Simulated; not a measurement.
# H2F (doublet): wB97X-V, wB97M-V, HSE06 over a scan of the distance H1–H2 along a hydrogen transfer, cc-pVDZ

How well do these functionals follow the top wave-function level for H2F (doublet) over a scan of the distance H1–H2 along a hydrogen transfer?

Program: an electronic-structure code, Gaussian basis. Level of theory: cc-pVDZ, all electrons in the functionals. These are calculated values, not measurements.

Plan: wB97X-V, wB97M-V, HSE06, at 0.693 Å; 0.745 Å; 0.782 Å; 0.818 Å; 0.855 Å; 0.891 Å; 0.928 Å; 0.964 Å; 1.001 Å.

## Step 1: What is computed

The geometry derives from fragments relaxed apart (PBE0/def2-TZVP) and kept rigid, so it is no stationary point. A hydrogen atom is moved between rigid fragments.

3 atoms, charge 0, spin multiplicity 2.

Atoms are counted from 1 here; the program's logs count them from 0.

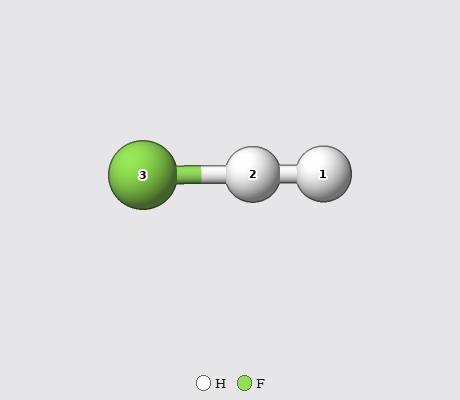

The structure; hydrogen white, fluorine green; atoms are numbered from 1 in the order of the file.

Geometry (Å):

```xyz
3
charge 0, multiplicity 2
H     0.0000    0.0000   -0.8820
H     0.0000    0.0000   -0.1370
F     0.0000    0.0000    1.0190
```

No dispersion term is added; wB97X-V, wB97M-V hold VV10 nonlocal correlation. HSE06 is the plane-wave form.

The geometry shown and the zero of energy belong to the point 0.745 Å. The yardstick, UCCSDTQ, and other wave-function levels (R restricted, U unrestricted, valence and pair active spaces) come from earlier runs.

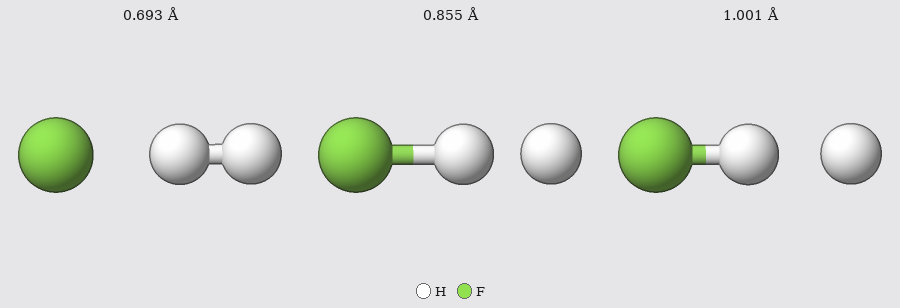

Three points of the scan; sticks are drawn by distance.

## Step 2: wB97X-V, 0.693 Å

in.yaml reads:

```yaml
crystal:
  periodic: [false, false, false]
  atoms:
    - {symbol: H, position_ang: [0.000000, 0.000000, -0.864667]}
    - {symbol: H, position_ang: [0.000000, 0.000000, -0.171667]}
    - {symbol: F, position_ang: [0.000000, 0.000000, 1.036333]}
basis:
  gaussian: {orbitals: cc-pVDZ}
magnetization: {spin_polarized: true, initial_magnetization: 1}
hamiltonian: {xc: {name: wB97X-V}}
```

Command:

```bash
$ dft run in.yaml --threads 1 --pin off --events-out ev --progress --plain --max-ram 5632MiB --backend cpu
```

What it wrote, shortened:

```text
Functional definition: wB97X-V
  name "wB97X-V"
  cite "Mardirossian & Head-Gordon, Phys. Chem. Chem. Phys. 16, 9904 (2014) doi:10.1039/C3CP54374A"
  cite "Becke, J. Chem. Phys. 107, 8554 (1997) doi:10.1063/1.475007"
  cite "Vydrov & Van Voorhis, J. Chem. Phys. 133, 244103 (2010) doi:10.1063/1.3521275"
[...]
      + integral(e_c_pw_opposite_spin*poly(b97_u_opposite, cos0, cos1)) + vv10(b, c)
213 factors; integrals over basis functions are off by at most 1.3e-3 eV
62 factors; integrals over basis functions are off by at most 2.9e-5 eV
[...]
mean field -2744.31299453 eV, -100.8516423867 hartree, gradient 1.2e-5 eV, S^2 0.755931; 0 other end points of the search recorded, 0 dependent functions left out
reference -2744.31299418 eV, -100.8516423741 hartree; 6, 5 occupied and 18, 19 virtual orbitals, 213 factors
Total energy: -2744.31299418 eV, -100.8516423741 hartree
```

It took 0.85 s on 1 thread of AMD EPYC 7R13, shared host.

From the report: ⟨S²⟩ of the determinant 0.756 (pure doublet: 0.75).

## Step 3: wB97X-V, 0.745 Å

in.yaml reads:

```yaml
crystal:
  periodic: [false, false, false]
  atoms:
    - {symbol: H, position_ang: [0.000000, 0.000000, -0.882000]}
    - {symbol: H, position_ang: [0.000000, 0.000000, -0.137000]}
    - {symbol: F, position_ang: [0.000000, 0.000000, 1.019000]}
basis:
  gaussian: {orbitals: cc-pVDZ}
magnetization: {spin_polarized: true, initial_magnetization: 1}
hamiltonian: {xc: {name: wB97X-V}}
```

The command is unchanged.

What it wrote, shortened:

```text
Functional definition: wB97X-V
  name "wB97X-V"
  cite "Mardirossian & Head-Gordon, Phys. Chem. Chem. Phys. 16, 9904 (2014) doi:10.1039/C3CP54374A"
  cite "Becke, J. Chem. Phys. 107, 8554 (1997) doi:10.1063/1.475007"
  cite "Vydrov & Van Voorhis, J. Chem. Phys. 133, 244103 (2010) doi:10.1063/1.3521275"
[...]
      + integral(e_c_pw_opposite_spin*poly(b97_u_opposite, cos0, cos1)) + vv10(b, c)
213 factors; integrals over basis functions are off by at most 1.5e-3 eV
62 factors; integrals over basis functions are off by at most 3.0e-5 eV
[...]
mean field -2744.53760316 eV, -100.8598966017 hartree, gradient 1.4e-5 eV, S^2 0.756670; 0 other end points of the search recorded, 0 dependent functions left out
reference -2744.53760293 eV, -100.8598965935 hartree; 6, 5 occupied and 18, 19 virtual orbitals, 213 factors
Total energy: -2744.53760293 eV, -100.8598965935 hartree
```

Wall time 0.83 s (1 thread of AMD EPYC 7R13, shared host).

From the report: ⟨S²⟩ of the determinant 0.757 (pure doublet: 0.75).

## Step 4: wB97X-V, 0.782 Å

in.yaml reads:

```yaml
crystal:
  periodic: [false, false, false]
  atoms:
    - {symbol: H, position_ang: [0.000000, 0.000000, -0.894333]}
    - {symbol: H, position_ang: [0.000000, 0.000000, -0.112333]}
    - {symbol: F, position_ang: [0.000000, 0.000000, 1.006667]}
basis:
  gaussian: {orbitals: cc-pVDZ}
magnetization: {spin_polarized: true, initial_magnetization: 1}
hamiltonian: {xc: {name: wB97X-V}}
```

Same command.

What it wrote, shortened:

```text
Functional definition: wB97X-V
  name "wB97X-V"
  cite "Mardirossian & Head-Gordon, Phys. Chem. Chem. Phys. 16, 9904 (2014) doi:10.1039/C3CP54374A"
  cite "Becke, J. Chem. Phys. 107, 8554 (1997) doi:10.1063/1.475007"
  cite "Vydrov & Van Voorhis, J. Chem. Phys. 133, 244103 (2010) doi:10.1063/1.3521275"
[...]
      + integral(e_c_pw_opposite_spin*poly(b97_u_opposite, cos0, cos1)) + vv10(b, c)
213 factors; integrals over basis functions are off by at most 1.7e-3 eV
62 factors; integrals over basis functions are off by at most 3.0e-5 eV
[...]
mean field -2744.66083967 eV, -100.8644254598 hartree, gradient 1.6e-5 eV, S^2 0.756805; 0 other end points of the search recorded, 0 dependent functions left out
reference -2744.66083954 eV, -100.8644254552 hartree; 6, 5 occupied and 18, 19 virtual orbitals, 213 factors
Total energy: -2744.66083954 eV, -100.8644254552 hartree
```

Wall time 0.73 s (1 thread of AMD EPYC 7R13, shared host).

From the report: ⟨S²⟩ of the determinant 0.757 (pure doublet: 0.75).

From 0.745 Å: -2.8 kcal/mol.

## Step 5: wB97X-V, 0.818 Å

in.yaml reads:

```yaml
crystal:
  periodic: [false, false, false]
  atoms:
    - {symbol: H, position_ang: [0.000000, 0.000000, -0.906333]}
    - {symbol: H, position_ang: [0.000000, 0.000000, -0.088333]}
    - {symbol: F, position_ang: [0.000000, 0.000000, 0.994667]}
basis:
  gaussian: {orbitals: cc-pVDZ}
magnetization: {spin_polarized: true, initial_magnetization: 1}
hamiltonian: {xc: {name: wB97X-V}}
```

The command is unchanged.

What it wrote, shortened:

```text
Functional definition: wB97X-V
  name "wB97X-V"
  cite "Mardirossian & Head-Gordon, Phys. Chem. Chem. Phys. 16, 9904 (2014) doi:10.1039/C3CP54374A"
  cite "Becke, J. Chem. Phys. 107, 8554 (1997) doi:10.1063/1.475007"
  cite "Vydrov & Van Voorhis, J. Chem. Phys. 133, 244103 (2010) doi:10.1063/1.3521275"
[...]
      + integral(e_c_pw_opposite_spin*poly(b97_u_opposite, cos0, cos1)) + vv10(b, c)
213 factors; integrals over basis functions are off by at most 1.7e-3 eV
62 factors; integrals over basis functions are off by at most 3.1e-5 eV
[...]
mean field -2744.76281167 eV, -100.8681728617 hartree, gradient 1.8e-5 eV, S^2 0.756540; 0 other end points of the search recorded, 0 dependent functions left out
reference -2744.76281165 eV, -100.8681728610 hartree; 6, 5 occupied and 18, 19 virtual orbitals, 213 factors
Total energy: -2744.76281165 eV, -100.8681728610 hartree
```

Wall time 0.79 s (1 thread of AMD EPYC 7R13, shared host).

From the report: ⟨S²⟩ of the determinant 0.757 (pure doublet: 0.75).

From 0.745 Å: -5.2 kcal/mol.

## Step 6: wB97X-V, 0.855 Å

in.yaml reads:

```yaml
crystal:
  periodic: [false, false, false]
  atoms:
    - {symbol: H, position_ang: [0.000000, 0.000000, -0.918667]}
    - {symbol: H, position_ang: [0.000000, 0.000000, -0.063667]}
    - {symbol: F, position_ang: [0.000000, 0.000000, 0.982333]}
basis:
  gaussian: {orbitals: cc-pVDZ}
magnetization: {spin_polarized: true, initial_magnetization: 1}
hamiltonian: {xc: {name: wB97X-V}}
```

Same command.

What it wrote, shortened:

```text
Functional definition: wB97X-V
  name "wB97X-V"
  cite "Mardirossian & Head-Gordon, Phys. Chem. Chem. Phys. 16, 9904 (2014) doi:10.1039/C3CP54374A"
  cite "Becke, J. Chem. Phys. 107, 8554 (1997) doi:10.1063/1.475007"
  cite "Vydrov & Van Voorhis, J. Chem. Phys. 133, 244103 (2010) doi:10.1063/1.3521275"
[...]
      + integral(e_c_pw_opposite_spin*poly(b97_u_opposite, cos0, cos1)) + vv10(b, c)
215 factors; integrals over basis functions are off by at most 1.5e-3 eV
62 factors; integrals over basis functions are off by at most 3.1e-5 eV
[...]
mean field -2744.85330222 eV, -100.8714983283 hartree, gradient 1.6e-5 eV, S^2 0.755889; 0 other end points of the search recorded, 0 dependent functions left out
reference -2744.85330232 eV, -100.8714983321 hartree; 6, 5 occupied and 18, 19 virtual orbitals, 215 factors
Total energy: -2744.85330232 eV, -100.8714983321 hartree
```

It took 0.79 s on 1 thread of AMD EPYC 7R13, shared host.

From the report: ⟨S²⟩ of the determinant 0.756 (pure doublet: 0.75).

From 0.745 Å: -7.3 kcal/mol.

## Step 7: wB97X-V, 0.891 Å

in.yaml reads:

```yaml
crystal:
  periodic: [false, false, false]
  atoms:
    - {symbol: H, position_ang: [0.000000, 0.000000, -0.930667]}
    - {symbol: H, position_ang: [0.000000, 0.000000, -0.039667]}
    - {symbol: F, position_ang: [0.000000, 0.000000, 0.970333]}
basis:
  gaussian: {orbitals: cc-pVDZ}
magnetization: {spin_polarized: true, initial_magnetization: 1}
hamiltonian: {xc: {name: wB97X-V}}
```

Same command.

What it wrote, shortened:

```text
Functional definition: wB97X-V
  name "wB97X-V"
  cite "Mardirossian & Head-Gordon, Phys. Chem. Chem. Phys. 16, 9904 (2014) doi:10.1039/C3CP54374A"
  cite "Becke, J. Chem. Phys. 107, 8554 (1997) doi:10.1063/1.475007"
  cite "Vydrov & Van Voorhis, J. Chem. Phys. 133, 244103 (2010) doi:10.1063/1.3521275"
[...]
      + integral(e_c_pw_opposite_spin*poly(b97_u_opposite, cos0, cos1)) + vv10(b, c)
215 factors; integrals over basis functions are off by at most 1.5e-3 eV
62 factors; integrals over basis functions are off by at most 3.2e-5 eV
[...]
mean field -2744.92584723 eV, -100.8741643082 hartree, gradient 1.4e-5 eV, S^2 0.755010; 0 other end points of the search recorded, 0 dependent functions left out
reference -2744.92584746 eV, -100.8741643165 hartree; 6, 5 occupied and 18, 19 virtual orbitals, 215 factors
Total energy: -2744.92584746 eV, -100.8741643165 hartree
```

It took 0.82 s on 1 thread of AMD EPYC 7R13, shared host.

From the report: ⟨S²⟩ of the determinant 0.755 (pure doublet: 0.75).

From 0.745 Å: -9.0 kcal/mol.

## Step 8: wB97X-V, 0.928 Å

in.yaml reads:

```yaml
crystal:
  periodic: [false, false, false]
  atoms:
    - {symbol: H, position_ang: [0.000000, 0.000000, -0.943000]}
    - {symbol: H, position_ang: [0.000000, 0.000000, -0.015000]}
    - {symbol: F, position_ang: [0.000000, 0.000000, 0.958000]}
basis:
  gaussian: {orbitals: cc-pVDZ}
magnetization: {spin_polarized: true, initial_magnetization: 1}
hamiltonian: {xc: {name: wB97X-V}}
```

Launched as before.

What it wrote, shortened:

```text
Functional definition: wB97X-V
  name "wB97X-V"
  cite "Mardirossian & Head-Gordon, Phys. Chem. Chem. Phys. 16, 9904 (2014) doi:10.1039/C3CP54374A"
  cite "Becke, J. Chem. Phys. 107, 8554 (1997) doi:10.1063/1.475007"
  cite "Vydrov & Van Voorhis, J. Chem. Phys. 133, 244103 (2010) doi:10.1063/1.3521275"
[...]
      + integral(e_c_pw_opposite_spin*poly(b97_u_opposite, cos0, cos1)) + vv10(b, c)
215 factors; integrals over basis functions are off by at most 1.6e-3 eV
62 factors; integrals over basis functions are off by at most 3.2e-5 eV
[...]
mean field -2744.97707651 eV, -100.8760469496 hartree, gradient 1.2e-5 eV, S^2 0.754020; 0 other end points of the search recorded, 0 dependent functions left out
reference -2744.97707686 eV, -100.8760469625 hartree; 6, 5 occupied and 18, 19 virtual orbitals, 215 factors
Total energy: -2744.97707686 eV, -100.8760469625 hartree
```

Run time: 0.79 s. Hardware: 1 thread of AMD EPYC 7R13, shared host.

From the report: ⟨S²⟩ of the determinant 0.754 (pure doublet: 0.75).

From 0.745 Å: -10.1 kcal/mol.

## Step 9: wB97X-V, 0.964 Å

in.yaml reads:

```yaml
crystal:
  periodic: [false, false, false]
  atoms:
    - {symbol: H, position_ang: [0.000000, 0.000000, -0.955000]}
    - {symbol: H, position_ang: [0.000000, 0.000000, 0.009000]}
    - {symbol: F, position_ang: [0.000000, 0.000000, 0.946000]}
basis:
  gaussian: {orbitals: cc-pVDZ}
magnetization: {spin_polarized: true, initial_magnetization: 1}
hamiltonian: {xc: {name: wB97X-V}}
```

The command is unchanged.

What it wrote, shortened:

```text
Functional definition: wB97X-V
  name "wB97X-V"
  cite "Mardirossian & Head-Gordon, Phys. Chem. Chem. Phys. 16, 9904 (2014) doi:10.1039/C3CP54374A"
  cite "Becke, J. Chem. Phys. 107, 8554 (1997) doi:10.1063/1.475007"
  cite "Vydrov & Van Voorhis, J. Chem. Phys. 133, 244103 (2010) doi:10.1063/1.3521275"
[...]
      + integral(e_c_pw_opposite_spin*poly(b97_u_opposite, cos0, cos1)) + vv10(b, c)
215 factors; integrals over basis functions are off by at most 1.6e-3 eV
62 factors; integrals over basis functions are off by at most 3.2e-5 eV
[...]
mean field -2744.99165668 eV, -100.8765827608 hartree, gradient 1.1e-5 eV, S^2 0.753111; 0 other end points of the search recorded, 0 dependent functions left out
reference -2744.99165715 eV, -100.8765827780 hartree; 6, 5 occupied and 18, 19 virtual orbitals, 215 factors
Total energy: -2744.99165715 eV, -100.8765827780 hartree
```

Wall time 0.82 s (1 thread of AMD EPYC 7R13, shared host).

From the report: ⟨S²⟩ of the determinant 0.753 (pure doublet: 0.75).

From 0.745 Å: -10.5 kcal/mol.

## Step 10: wB97X-V, 1.001 Å

in.yaml reads:

```yaml
crystal:
  periodic: [false, false, false]
  atoms:
    - {symbol: H, position_ang: [0.000000, 0.000000, -0.967333]}
    - {symbol: H, position_ang: [0.000000, 0.000000, 0.033667]}
    - {symbol: F, position_ang: [0.000000, 0.000000, 0.933667]}
basis:
  gaussian: {orbitals: cc-pVDZ}
magnetization: {spin_polarized: true, initial_magnetization: 1}
hamiltonian: {xc: {name: wB97X-V}}
```

The command is unchanged.

What it wrote, shortened:

```text
Functional definition: wB97X-V
  name "wB97X-V"
  cite "Mardirossian & Head-Gordon, Phys. Chem. Chem. Phys. 16, 9904 (2014) doi:10.1039/C3CP54374A"
  cite "Becke, J. Chem. Phys. 107, 8554 (1997) doi:10.1063/1.475007"
  cite "Vydrov & Van Voorhis, J. Chem. Phys. 133, 244103 (2010) doi:10.1063/1.3521275"
[...]
      + integral(e_c_pw_opposite_spin*poly(b97_u_opposite, cos0, cos1)) + vv10(b, c)
213 factors; integrals over basis functions are off by at most 1.5e-3 eV
62 factors; integrals over basis functions are off by at most 3.1e-5 eV
[...]
mean field -2744.95178461 eV, -100.8751174892 hartree, gradient 7.6e-5 eV, S^2 0.752318; 0 other end points of the search recorded, 0 dependent functions left out
reference -2744.95178518 eV, -100.8751175104 hartree; 6, 5 occupied and 18, 19 virtual orbitals, 213 factors
Total energy: -2744.95178518 eV, -100.8751175104 hartree
```

Run time: 0.7 s. Hardware: 1 thread of AMD EPYC 7R13, shared host.

From the report: ⟨S²⟩ of the determinant 0.752 (pure doublet: 0.75).

From 0.745 Å: -9.6 kcal/mol.

## Step 11: wB97M-V, 0.693 Å

in.yaml reads:

```yaml
crystal:
  periodic: [false, false, false]
  atoms:
    - {symbol: H, position_ang: [0.000000, 0.000000, -0.864667]}
    - {symbol: H, position_ang: [0.000000, 0.000000, -0.171667]}
    - {symbol: F, position_ang: [0.000000, 0.000000, 1.036333]}
basis:
  gaussian: {orbitals: cc-pVDZ}
magnetization: {spin_polarized: true, initial_magnetization: 1}
hamiltonian: {xc: {name: wB97M-V}}
output: {forces: true, orbitals: {seedname: orbitals}}
```

Same command.

What it wrote:

```text
Functional definition: wB97M-V
  name "wB97M-V"
  cite "Mardirossian & Head-Gordon, J. Chem. Phys. 144, 214110 (2016) doi:10.1063/1.4952647"
  cite "Becke, J. Chem. Phys. 107, 8554 (1997) doi:10.1063/1.475007"
  cite "Vydrov & Van Voorhis, J. Chem. Phys. 133, 244103 (2010) doi:10.1063/1.3521275"
  # Of w^i u^j: cxij and so on, Table III.
  parameter omega = 0.3/bohr
  parameter cx = 0.15
  parameter cx01 = 1.007
  parameter cx10 = 0.259
  parameter css00 = 0.443
  parameter css04 = -1.437
  parameter css10 = -4.535
  parameter css20 = -3.390
  parameter css43 = 4.278
  parameter cos00 = 1.000
  parameter cos10 = 1.358
  parameter cos20 = 2.924
  parameter cos21 = -8.812
  parameter cos60 = -1.390
  parameter cos61 = 9.142
  parameter b = 6.0
  parameter c = 0.01
  gx(w, u) = 1 - cx + cx01*u + cx10*w
  gss(w, u) = css00 + css04*u^4 + css10*w + css20*w^2 + css43*w^4*u^3
  gos(w, u) = cos00 + cos10*w + (cos20 + cos21*u)*w^2 + (cos60 + cos61*u)*w^6
  exchange = spin_sum(e_x_unif_sr(omega)*gx(b97_w, b97_u_x)) + cx*exact_x_sr(omega) + exact_x_lr(omega)
  correlation = spin_sum(e_c_pw_mod_same_spin*gss(b97_w, b97_u_same))
      + integral(e_c_pw_mod_opposite_spin*gos(b97_w_opposite, b97_u_opposite)) + vv10(b, c)
213 factors; integrals over basis functions are off by at most 1.3e-3 eV
62 factors; integrals over basis functions are off by at most 2.9e-5 eV
mean field evaluation 1: about -2743.5715 eV, gradient 1.2e1 eV
mean field evaluation 2: about -2743.7619 eV, gradient 1.3e1 eV
mean field evaluation 4: about -2744.2254 eV, gradient 2.9e-1 eV
mean field evaluation 8: about -2744.2243 eV, gradient 6.5e-3 eV
mean field evaluation 16: about -2743.1746 eV, gradient 6.7e0 eV
mean field -2744.22426009 eV, -100.8483814565 hartree, gradient 7.7e-5 eV, S^2 0.754870; 1 other end points of the search recorded, 0 dependent functions left out
the calculation of the forces begins
reference -2744.22427718 eV, -100.8483820844 hartree; 6, 5 occupied and 18, 19 virtual orbitals, 213 factors
Total energy: -2744.22427718 eV, -100.8483820844 hartree
Atom 0 at     0.000000     0.000000    -0.864667 Å, force     0.000000     0.000000    -5.896031 eV/Å
Atom 1 at     0.000000     0.000000    -0.171667 Å, force    -0.000000     0.000000     5.164516 eV/Å
Atom 2 at     0.000000     0.000000     1.036333 Å, force     0.000000    -0.000000     0.731516 eV/Å
Dipole moment:     0.000000     0.000000    -0.258427 e Å
```

Wall time 1 s (1 thread of AMD EPYC 7R13, shared host).

From the report: ⟨S²⟩ of the determinant 0.755 (pure doublet: 0.75).

## Step 12: wB97M-V, 0.745 Å

in.yaml reads:

```yaml
crystal:
  periodic: [false, false, false]
  atoms:
    - {symbol: H, position_ang: [0.000000, 0.000000, -0.882000]}
    - {symbol: H, position_ang: [0.000000, 0.000000, -0.137000]}
    - {symbol: F, position_ang: [0.000000, 0.000000, 1.019000]}
basis:
  gaussian: {orbitals: cc-pVDZ}
magnetization: {spin_polarized: true, initial_magnetization: 1}
hamiltonian: {xc: {name: wB97M-V}}
output: {forces: true, orbitals: {seedname: orbitals}}
```

The command is unchanged.

What it wrote:

```text
Functional definition: wB97M-V
  name "wB97M-V"
  cite "Mardirossian & Head-Gordon, J. Chem. Phys. 144, 214110 (2016) doi:10.1063/1.4952647"
  cite "Becke, J. Chem. Phys. 107, 8554 (1997) doi:10.1063/1.475007"
  cite "Vydrov & Van Voorhis, J. Chem. Phys. 133, 244103 (2010) doi:10.1063/1.3521275"
  # Of w^i u^j: cxij and so on, Table III.
  parameter omega = 0.3/bohr
  parameter cx = 0.15
  parameter cx01 = 1.007
  parameter cx10 = 0.259
  parameter css00 = 0.443
  parameter css04 = -1.437
  parameter css10 = -4.535
  parameter css20 = -3.390
  parameter css43 = 4.278
  parameter cos00 = 1.000
  parameter cos10 = 1.358
  parameter cos20 = 2.924
  parameter cos21 = -8.812
  parameter cos60 = -1.390
  parameter cos61 = 9.142
  parameter b = 6.0
  parameter c = 0.01
  gx(w, u) = 1 - cx + cx01*u + cx10*w
  gss(w, u) = css00 + css04*u^4 + css10*w + css20*w^2 + css43*w^4*u^3
  gos(w, u) = cos00 + cos10*w + (cos20 + cos21*u)*w^2 + (cos60 + cos61*u)*w^6
  exchange = spin_sum(e_x_unif_sr(omega)*gx(b97_w, b97_u_x)) + cx*exact_x_sr(omega) + exact_x_lr(omega)
  correlation = spin_sum(e_c_pw_mod_same_spin*gss(b97_w, b97_u_same))
      + integral(e_c_pw_mod_opposite_spin*gos(b97_w_opposite, b97_u_opposite)) + vv10(b, c)
213 factors; integrals over basis functions are off by at most 1.5e-3 eV
62 factors; integrals over basis functions are off by at most 3.0e-5 eV
mean field evaluation 1: about -2743.6735 eV, gradient 1.4e1 eV
mean field evaluation 2: about -2743.8362 eV, gradient 1.5e1 eV
mean field evaluation 4: about -2744.4538 eV, gradient 2.6e-1 eV
mean field evaluation 8: about -2744.4529 eV, gradient 7.4e-3 eV
mean field -2744.45292387 eV, -100.8567846952 hartree, gradient 1.2e-5 eV, S^2 0.755378; 0 other end points of the search recorded, 0 dependent functions left out
the calculation of the forces begins
reference -2744.45294100 eV, -100.8567853247 hartree; 6, 5 occupied and 18, 19 virtual orbitals, 213 factors
Total energy: -2744.45294100 eV, -100.8567853247 hartree
Atom 0 at     0.000000     0.000000    -0.882000 Å, force    -0.000000    -0.000000    -4.221452 eV/Å
Atom 1 at     0.000000     0.000000    -0.137000 Å, force     0.000000     0.000000     3.769472 eV/Å
Atom 2 at     0.000000     0.000000     1.019000 Å, force    -0.000000    -0.000000     0.451980 eV/Å
Dipole moment:    -0.000000     0.000000    -0.289574 e Å
```

Run time: 0.88 s. Hardware: 1 thread of AMD EPYC 7R13, shared host.

From the report: ⟨S²⟩ of the determinant 0.755 (pure doublet: 0.75).

(Part 1 of 3 ends here.)
